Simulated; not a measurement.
# How λ of BaRu₂As₂ changes with the meshes

BaRu₂As₂ in the tetragonal space group I4/mmm, a = 4.144 Å and c = 12.048 Å. Computed with PBEsol. λ is the coupling constant of electrons and phonons, and the mesh of the coupling is the one on which the scattering of electrons was summed.

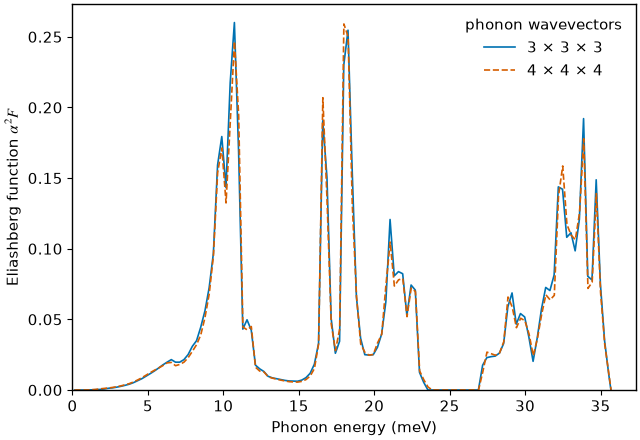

| phonon wavevectors | k-points | mesh of the coupling | λ | mean resistivity at 300 K (μΩ cm) |
| --- | --- | --- | --- | --- |
| 3 × 3 × 3 | 9 × 9 × 9 | 16 × 16 × 16 | 0.214 | 26.7 |
| 4 × 4 × 4 | 12 × 12 × 12 | 20 × 20 × 20 | 0.209 | 26.3 |

From the coarser to the finer set of meshes λ goes from 0.214 to 0.209, a change of 2.4 %. The meshes of electrons and phonons grow together, so the change belongs to both. How far the last value still is from that of endlessly fine meshes can't be read off these runs.

Wall times of the underlying runs (DFPT phonons and electron-phonon coupling, PBEsol, BaAs2Ru2, 5 atoms, cutoff 420 eV), all on 1 × NVIDIA GB200 with 16 threads of Arm Neoverse V2, shared host:

| k-mesh | q-mesh | dense mesh | wall time |
| --- | --- | --- | --- |
| 9×9×9 | 3×3×3 | 16×16×16 | 93 s |
| 12×12×12 | 4×4×4 | 20×20×20 | 4.8 min |
